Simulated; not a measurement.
# Infrared lines of AlN

AlN (space group Fm3̄m, No. 225), with a = 4.010 Å. Zone-centre modes computed with LDA by linear response, at the computed lattice constants. Each line is drawn with a width of 8 cm⁻¹, chosen for the plot; the lines are those of transverse modes, and the longitudinal ones of polar modes lie higher.

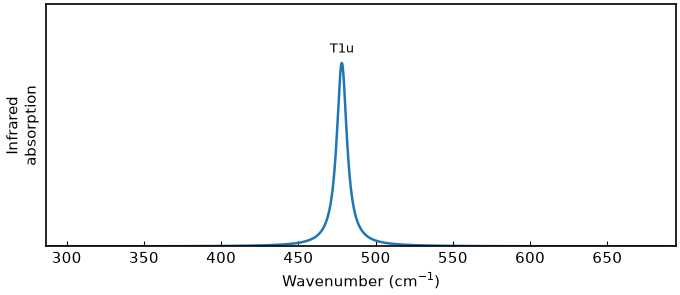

With two atoms in the primitive cell there are 3 optical modes. The two transverse ones lie at 478.1 cm⁻¹; the longitudinal one is lifted by its electric field. The crystal has a centre of inversion, so no mode shows in both spectra. The vibrations raise the dielectric constant from 5.04 (electrons alone) to 17.67. By the Lyddane–Sachs–Teller relation the longitudinal partner of the single infrared mode then lies at 896 cm⁻¹.

AlN normally takes another structure (P6₃mc).

Run time: 26 s on 4 threads of Arm Neoverse V1, shared host (DFPT phonons and Raman tensors, LDA, AlN, 2 atoms, k-mesh 12×12×12, cutoff 420 eV).
